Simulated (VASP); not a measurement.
**Single-point calculation of Mo (part 1 of 3)**

Mo (Im-3m, 27 atoms in the cell), computed with Kohn-Sham DFT of a periodic cell, PBE, VASP PAW PBE potentials, recommended, no spin polarisation (VASP 6.6.1).

The structure derives from a Materials Project entry. It belongs to a series of runs on one base structure; here: grid = ENCUT=520 dk=0.35 cell=3x3x3 ISMEAR=1 SIGMA=0.1 LREAL=Auto EDIFF=1e-06.

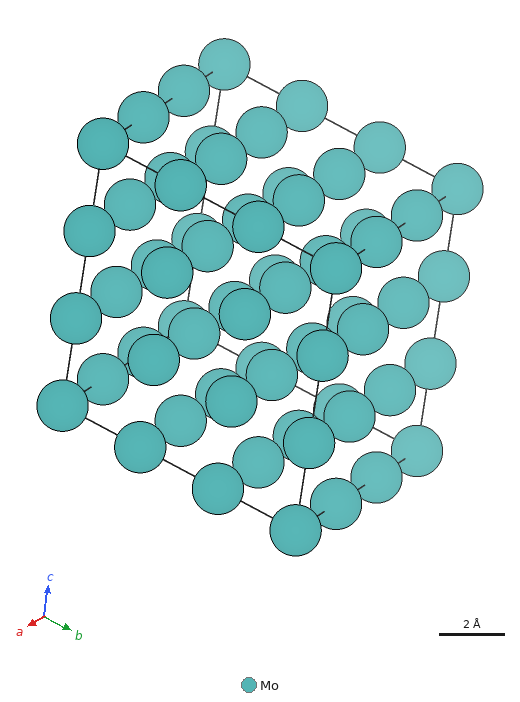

Figure 1. The input geometry (spheres-only view of the cell of the calculation, seen slightly off an axis). An atom can appear more than once, as a periodic image.

Summary:

| quantity | value |
| --- | --- |
| outcome | converged |
| space group (tolerance 0.01 Å) | Im-3m (229) |
| electrons treated | 378 |
| free energy | −295.6484 eV |
| gap on the k-point mesh | none (metallic) |
| pressure | −1.61 GPa |
| largest force (length of the vector) | under 0.001 eV/Å |
| hardware | 1 thread of Intel Xeon (Sapphire Rapids), 288 GiB of memory available, shared host |

Settings chosen away from the usual ones: grid = ENCUT=520 dk=0.35 cell=3x3x3 ISMEAR=1 SIGMA=0.1 LREAL=Auto EDIFF=1e-06. The settings depart from the standard set-up of this series, which can bear on the numbers.

INCAR:
```
SYSTEM = Mo
PREC = Accurate ; ENCUT = 520
EDIFF = 1E-6 ; ISMEAR = 1
SIGMA = 0.1 ; LREAL = Auto
LASPH = .TRUE. ; NELM = 120
ALGO = Fast ; ISIF = 2
LWAVE = .FALSE. ; LCHARG = .FALSE.
GGA = PE ; NBANDS = 216
```

KPOINTS:
```
regular mesh
0
G
  3 3 3
  0 0 0
```

POSCAR:
```
Mo
1.0
   -4.7514269157      4.7514269157      4.7514269157
    4.7514269157     -4.7514269157      4.7514269157
    4.7514269157      4.7514269157     -4.7514269157
Mo
27
Direct
    0.0000000000      0.0000000000      0.0000000000
    0.0000000000      0.0000000000      0.3333333333
    0.0000000000      0.0000000000      0.6666666667
    0.0000000000      0.3333333333      0.0000000000
    0.0000000000      0.3333333333      0.3333333333
    0.0000000000      0.3333333333      0.6666666667
    0.0000000000      0.6666666667      0.0000000000
    0.0000000000      0.6666666667      0.3333333333
    0.0000000000      0.6666666667      0.6666666667
    0.3333333333      0.0000000000      0.0000000000
    0.3333333333      0.0000000000      0.3333333333
    0.3333333333      0.0000000000      0.6666666667
    0.3333333333      0.3333333333      0.0000000000
    0.3333333333      0.3333333333      0.3333333333
    0.3333333333      0.3333333333      0.6666666667
    0.3333333333      0.6666666667      0.0000000000
    0.3333333333      0.6666666667      0.3333333333
    0.3333333333      0.6666666667      0.6666666667
    0.6666666667      0.0000000000      0.0000000000
    0.6666666667      0.0000000000      0.3333333333
    0.6666666667      0.0000000000      0.6666666667
    0.6666666667      0.3333333333      0.0000000000
    0.6666666667      0.3333333333      0.3333333333
    0.6666666667      0.3333333333      0.6666666667
    0.6666666667      0.6666666667      0.0000000000
    0.6666666667      0.6666666667      0.3333333333
    0.6666666667      0.6666666667      0.6666666667
```

Command:
```bash
cat potpaw_PBE.64/Mo_sv/POTCAR > POTCAR
mpirun -np 1 vasp_std > vasp.out
```

OSZICAR:
```
N       E                     dE             d eps       ncg     rms          rms(c)
DAV:   1     0.516738871287E+04    0.51674E+04   -0.23503E+05  1728   0.185E+03
DAV:   2    -0.418914432266E+02   -0.52093E+04   -0.51037E+04  1808   0.596E+02
DAV:   3    -0.303363890588E+03   -0.26147E+03   -0.25156E+03  2320   0.115E+02
DAV:   4    -0.313431931489E+03   -0.10068E+02   -0.98099E+01  2080   0.162E+01
DAV:   5    -0.313767865644E+03   -0.33593E+00   -0.32996E+00  2176   0.276E+00    0.737E+01
RMM:   6    -0.297484260381E+03    0.16284E+02   -0.34127E+01  1739   0.155E+01    0.217E+01
RMM:   7    -0.295571975843E+03    0.19123E+01   -0.16781E+01  1846   0.858E+00    0.640E+00
RMM:   8    -0.295628691800E+03   -0.56716E-01   -0.17224E+00  2066   0.272E+00    0.227E+00
RMM:   9    -0.295637836270E+03   -0.91445E-02   -0.43511E-01  2082   0.113E+00    0.199E-01
RMM:  10    -0.295647008603E+03   -0.91723E-02   -0.96275E-02  2326   0.428E-01    0.152E-01
RMM:  11    -0.295647767650E+03   -0.75905E-03   -0.13288E-02  2193   0.174E-01    0.392E-02
RMM:  12    -0.295648274896E+03   -0.50725E-03   -0.40258E-03  2288   0.793E-02    0.423E-02
RMM:  13    -0.295648412794E+03   -0.13790E-03   -0.10778E-03  2386   0.376E-02    0.584E-02
RMM:  14    -0.295648357221E+03    0.55573E-04   -0.48349E-04  2047   0.341E-02    0.248E-02
RMM:  15    -0.295648351503E+03    0.57178E-05   -0.21356E-04  2087   0.195E-02    0.684E-03
RMM:  16    -0.295648356640E+03   -0.51367E-05   -0.67725E-05  1925   0.691E-03    0.511E-03
RMM:  17    -0.295648359297E+03   -0.26568E-05   -0.26761E-05  1370   0.290E-03    0.502E-03
RMM:  18    -0.295648359224E+03    0.72614E-07   -0.93981E-06  1297   0.241E-03
   1 F= -.29564836E+03 E0= -.29563597E+03  d E =-.371663E-01
```

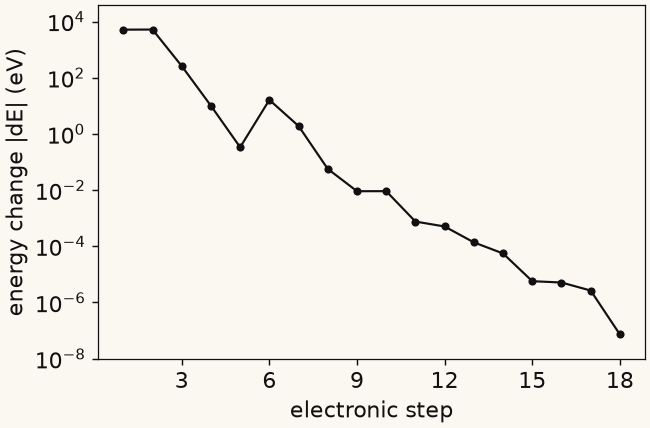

Figure 2. Convergence of the self-consistent field: energy change |dE| against the electronic step. It takes 18 electronic steps. The density is held fixed in the first few steps, and dE rises again when its update begins.

Parts of OUTCAR:
```
SYSTEM = Mo
   PREC = Accurate
   ENCUT = 520
   EDIFF = 1E-6
   ISMEAR = 1
   LREAL = Auto
   LASPH = .TRUE.
   NELM = 120
   ISIF = 2
   GGA = PE

 Found      4 irreducible k-points:

 Following reciprocal coordinates:
            Coordinates               Weight
  0.000000  0.000000  0.000000      1.000000
  0.333333  0.000000  0.000000     12.000000
  0.333333  0.333333  0.000000      8.000000
 -0.333333  0.333333  0.333333      6.000000
   k-points           NKPTS =      4   k-points in BZ     NKDIM =      4   number of bands    NBANDS=    216
   number of dos      NEDOS =    301   number of ions     NIONS =     27
   total plane-waves  NPLWV = 262144
   dimension x,y,z NGX =    64 NGY =   64 NGZ =   64
   dimension x,y,z NGXF=   128 NGYF=  128 NGZF=  128
   ions per type =              27
   NGX,Y,Z   is equivalent  to a cutoff of  12.93, 12.93, 12.93 a.u.
   NGXF,Y,Z  is equivalent  to a cutoff of  25.86, 25.86, 25.86 a.u.
 SYSTEM =  Mo
   PREC   = accura    normal or accurate (medium, high low for compatibility)
   ISTART =      0    job   : 0-new  1-cont  2-samecut
   ICHARG =      2    charge: 1-file 2-atom 10-const
   ISPIN  =      1    spin polarized calculation?
   LNONCOLLINEAR =      F non collinear calculations
   LSORBIT =      F    spin-orbit coupling
   LASPH  =      T    aspherical Exc in radial PAW
   ENCUT  =  520.0 eV  38.22 Ry    6.18 a.u.  15.30 15.30 15.30*2*pi/ulx,y,z
   NELM   =    120;   NELMIN=  2; NELMDL= -5     # of ELM steps
   EDIFF  = 0.1E-05   stopping-criterion for ELM
   LREAL  =      T    real-space projection
   EDIFFG = 0.1E-04   stopping-criterion for IOM
   NSW    =      0    number of steps for IOM
   IBRION =     -1    ionic relax: 0-MD 1-quasi-New 2-CG
   NFREE  =      0    steps in history (QN), initial steepest desc. (CG)
   ISIF   =      2    stress and relaxation
   ISYM   =      2    0-nonsym 1-usesym 2-fastsym
   POTIM  = 0.5000    time-step for ionic-motion
   TEBEG  =    0.0;   TEEND  =   0.0 temperature during run
   PSTRESS=    0.0 pullay stress
   NELECT =     378.0000    total number of electrons
   NUPDOWN=      -1.0000    fix difference up-down
   EMIN   =  10.00;   EMAX   =-10.00  energy-range for DOS
   EFERMI =   0.00;   METHOD = LEGACY
   ISMEAR =     1;   SIGMA  =   0.10  broadening in eV -4-tet -1-fermi 0-gaus
   EFERMI_NEDOS =   21; number of points for ismear=-14 and -15
   IALGO  =     68    algorithm
   IMIX   =      4    mixing-type and parameters
     AMIX     =   0.40;   BMIX     =  1.00
     AMIX_MAG =   1.60;   BMIX_MAG =  1.00
  volume/ion in A,a.u.               =      15.89       107.24
  Fermi-wavevector in a.u.,A,eV,Ry     =   1.569380  2.965698 33.510508  2.462953
  Thomas-Fermi vector in A             =   2.671271
   LORBIT       =      0    0 simple, 1 ext, 2 COOP (PROOUT), +10 PAW based schemes
   GGA     = PE    functional components
   LHFCALC =     F    Hartree Fock is set to
   AEXX    =    0.0000 exact exchange contribution
   IVDW    =     0    specifies the selected vdW correction
   LEPSILON=     F    determine dielectric tensor
   LRPA    =     F    only Hartree local field effects (RPA)
 non-spin polarized calculation
 RMM-DIIS sequential band-by-band and
 Methfessel and Paxton  Order N= 1 SIGMA  =   0.10
  energy-cutoff  :      520.00
  volume of cell :      429.07
 maximum number of plane-waves:     11570
 NGX is ok and might be reduce to    64
   NGX = 31   NGY = 31   NGZ = 31

 number of electron     378.0000003 magnetization

 Free energy of the ion-electron system (eV)
  ---------------------------------------------------
  ext. energy  EPLUGINS =         0.00000000
  ---------------------------------------------------
  free energy    TOTEN  =      -295.64835922 eV

  energy without entropy =     -295.61119289  energy(sigma->0) =     -295.63597044

 E-fermi :  12.2806     XC(G=0): -13.2985     alpha+bet :-19.6609

 val. band max:       12.2801532005   @ k =   0.3333   0.0000   0.0000
 cond. band min:      12.5135239142   @ k =  -0.3333   0.3333   0.3333
 fundamental gap:      0.2333707137
 Fermi energy:        12.2806222728

 k-point     1 :       0.0000    0.0000    0.0000
  band No.  band energies     occupation
      1     -48.9560      2.00000
      2     -48.7712      2.00000
      3     -48.7712      2.00000
      4     -48.7712      2.00000
      5     -48.7712      2.00000
      6     -48.7712      2.00000
      7     -48.7712      2.00000
      8     -48.7712      2.00000
      9     -48.7712      2.00000
     10     -48.7712      2.00000
     11     -48.7712      2.00000
     12     -48.7712      2.00000
     13     -48.7712      2.00000
     14     -48.6772      2.00000
     15     -48.6772      2.00000
     16     -48.6772      2.00000
     17     -48.6772      2.00000
     18     -48.6772      2.00000
     19     -48.6772      2.00000
     20     -48.6772      2.00000
     21     -48.6772      2.00000
     22     -48.6269      2.00000
     23     -48.6269      2.00000
     24     -48.6269      2.00000
     25     -48.6269      2.00000
     26     -48.6269      2.00000
     27     -48.6269      2.00000
     28     -23.2714      2.00000
     29     -23.2714      2.00000
     30     -23.2714      2.00000
     31     -23.2714      2.00000
     32     -23.2714      2.00000
     33     -23.2714      2.00000
     34     -23.2714      2.00000
     35     -23.2714      2.00000
     36     -23.2714      2.00000
     37     -23.2714      2.00000
     38     -23.2714      2.00000
     39     -23.2714      2.00000
     40     -23.1822      2.00000
     41     -23.1822      2.00000
     42     -23.1822      2.00000
     43     -23.1822      2.00000
     44     -23.1822      2.00000
     45     -23.1822      2.00000
     46     -23.1822      2.00000
     47     -23.1822      2.00000
     48     -23.1822      2.00000
     49     -23.1822      2.00000
     50     -23.1822      2.00000
     51     -23.1822      2.00000
     52     -23.1822      2.00000
     53     -23.1822      2.00000
     54     -23.1822      2.00000
     55     -23.1822      2.00000
     56     -23.1344      2.00000
     57     -23.1344      2.00000
     58     -23.1344      2.00000
     59     -23.1344      2.00000
     60     -23.1344      2.00000
     61     -23.1344      2.00000
     62     -22.9417      2.00000
     63     -22.9417      2.00000
     64     -22.9417      2.00000
     65     -22.9417      2.00000
     66     -22.9417      2.00000
     67     -22.9417      2.00000
     68     -22.9417      2.00000
     69     -22.9417      2.00000
     70     -22.9417      2.00000
     71     -22.9417      2.00000
     72     -22.9417      2.00000
     73     -22.9417      2.00000
     74     -22.5802      2.00000
     75     -22.5802      2.00000
     76     -22.5802      2.00000
     77     -22.5802      2.00000
     78     -22.5802      2.00000
     79     -22.5802      2.00000
     80     -22.5802      2.00000
     81     -22.5802      2.00000
     82     -22.5802      2.00000
     83     -22.5802      2.00000
     84     -22.5802      2.00000
     85     -22.5802      2.00000
     86     -22.4283      2.00000
     87     -22.4283      2.00000
     88     -22.4283      2.00000
     89     -22.4283      2.00000
     90     -22.4283      2.00000
     91     -22.4283      2.00000
     92     -22.4283      2.00000
     93     -22.4283      2.00000
     94     -22.2667      2.00000
     95     -22.2667      2.00000
     96     -22.2667      2.00000
     97     -22.2667      2.00000
     98     -22.2667      2.00000
     99     -22.2667      2.00000
    100     -22.2667      2.00000
    101     -22.2667      2.00000
    102     -22.2667      2.00000
    103     -22.2667      2.00000
    104     -22.2667      2.00000
    105     -22.2667      2.00000
    106     -22.2590      2.00000
    107     -22.2590      2.00000
    108     -22.2590      2.00000
    109       5.1486      2.00000
    110       7.3762      2.00000
    111       7.3762      2.00000
    112       7.3762      2.00000
    113       7.3762      2.00000
    114       7.3762      2.00000
    115       7.3762      2.00000
    116       7.3762      2.00000
    117       7.3762      2.00000
    118       7.3762      2.00000
    119       7.3762      2.00000
    120       7.3762      2.00000
    121       7.3762      2.00000
    122       8.2677      2.00000
    123       8.2677      2.00000
    124       8.2677      2.00000
    125       8.2677      2.00000
    126       8.2677      2.00000
    127       8.2677      2.00000
    128       8.5212      2.00000
    129       8.5212      2.00000
    130       8.5212      2.00000
    131       8.5212      2.00000
    132       8.5212      2.00000
    133       8.5212      2.00000
    134       8.5867      2.00000
    135       8.5867      2.00000
    136       8.5867      2.00000
    137       8.5867      2.00000
    138       8.5867      2.00000
    139       8.5867      2.00000
    140       8.5867      2.00000
    141       8.5867      2.00000
    142       9.4237      2.00000
    143       9.4237      2.00000
    144       9.4237      2.00000
    145       9.4237      2.00000
    146       9.4237      2.00000
    147       9.4237      2.00000
    148       9.4237      2.00000
    149       9.4237      2.00000
    150       9.4237      2.00000
    151       9.4237      2.00000
    152       9.4237      2.00000
    153       9.4237      2.00000
    154      10.0394      2.00000
    155      10.0394      2.00000
    156      10.0394      2.00000
    157      10.0394      2.00000
    158      10.0394      2.00000
    159      10.0394      2.00000
    160      10.0394      2.00000
    161      10.0394      2.00000
    162      10.0394      2.00000
    163      10.0394      2.00000
    164      10.0394      2.00000
    165      10.0394      2.00000
    166      10.0394      2.00000
    167      10.0394      2.00000
    168      10.0394      2.00000
```
